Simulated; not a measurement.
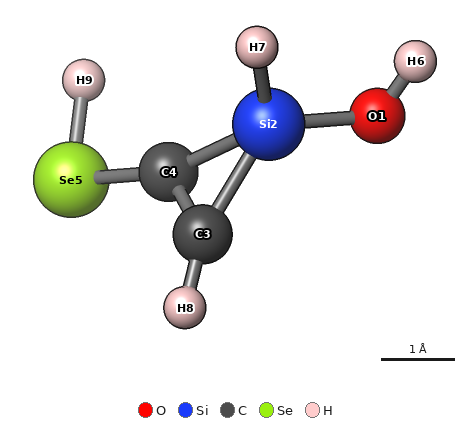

Fig. 1: The structure as given in the input (ball-and-stick view, seen at a tilt; atoms are numbered from 1 in the order of the input).

# Run report: C2H4OSeSi (charge +1), single-point calculation

System: C2H4OSeSi, charge +1, multiplicity 2.
Method: UKS CAM-B3LYP/6-31G.

The geometry comes from this level: PBE0-D4/def2-TZVP.

**Input**
```yaml
crystal:
  periodic: [false, false, false]
  atoms:
    - {symbol: O, position_ang: [-0.533416, 0.678613, -1.961962]}
    - {symbol: Si, position_ang: [0.471442, 0.350987, -0.709558]}
    - {symbol: C, position_ang: [0.592281, -1.271325, 0.006656]}
    - {symbol: C, position_ang: [-0.105196, -0.429407, 0.800251]}
    - {symbol: Se, position_ang: [-1.001944, -0.638804, 2.426623]}
    - {symbol: H, position_ang: [-0.353913, 1.477112, -2.460848]}
    - {symbol: H, position_ang: [1.572734, 1.340394, -0.716408]}
    - {symbol: H, position_ang: [0.854462, -2.321164, 0.059073]}
    - {symbol: H, position_ang: [-1.408049, 0.767292, 2.538973]}
basis:
  gaussian: {orbitals: 6-31G}
total_charge: 1
magnetization: {spin_polarized: true, initial_magnetization: 1}
hamiltonian: {xc: {name: CAM-B3LYP}}
```

Run on 4 threads of Arm Neoverse V1, 23 GiB of memory available, shared host.

Command:
```bash
dft run in.yaml --threads 4 --pin off --events-out ev --progress --plain --max-ram 10444MiB
```

**Log**
```
Functional definition: CAM-B3LYP
  name "CAM-B3LYP"
  cite "Yanai, Tew & Handy, Chem. Phys. Lett. 393, 51 (2004) doi:10.1016/j.cplett.2004.06.011"
  cite "Iikura, Tsuneda, Yanai & Hirao, J. Chem. Phys. 115, 3540 (2001) doi:10.1063/1.1383587"
  cite "Becke, Phys. Rev. A 38, 3098 (1988) doi:10.1103/PhysRevA.38.3098"
  cite "Lee, Yang & Parr, Phys. Rev. B 37, 785 (1988) doi:10.1103/PhysRevB.37.785"
  cite "Vosko, Wilk & Nusair, Can. J. Phys. 58, 1200 (1980) doi:10.1139/p80-159"
  parameter alpha = 0.19
  parameter beta = 0.46
  parameter omega = 0.33/bohr
  parameter ac = 0.81
  # Exact exchange under (alpha + beta erf(omega r))/r, Becke's under what is left of 1/r.
  exchange = (1 - alpha - beta)*b88_x + beta*b88_x_sr(omega) + alpha*exact_x + beta*exact_x_lr(omega)
  correlation = (1 - ac)*vwn5_c + ac*lyp_c
847 factors; integrals over basis functions are off by at most 3.4e-4 eV
318 factors; integrals over basis functions are off by at most 8.7e-6 eV
mean field evaluation 1: about -77377.2660 eV, gradient 5.7e1 eV
mean field evaluation 2: about -77342.9596 eV, gradient 9.7e1 eV
mean field evaluation 4: about -77391.1144 eV, gradient 6.5e0 eV
mean field evaluation 8: about -77391.5048 eV, gradient 8.2e-1 eV
mean field evaluation 16: about -77391.5146 eV, gradient 6.3e-3 eV
mean field evaluation 32: about -77391.5146 eV, gradient 6.7e-5 eV
mean field -77391.51460451 eV, -2844.0857038629 hartree, gradient 1.7e-5 eV, S^2 0.768511; 2 other end points of the search recorded, 0 dependent functions left out
reference -77391.51472758 eV, -2844.0857083858 hartree; 36, 35 occupied and 41, 42 virtual orbitals, 847 factors
Total energy: -77391.51472758 eV, -2844.0857083858 hartree
```

**Summary**

| quantity | value |
| --- | --- |
| outcome | converged |
| total energy | −77391.5147 eV |
| ⟨S²⟩ | 0.769 |
| SCF solution under orbital rotations | stable |
| wall time | 3.4 s (CPU time 12 s) |
| peak memory | 0.47 GiB |
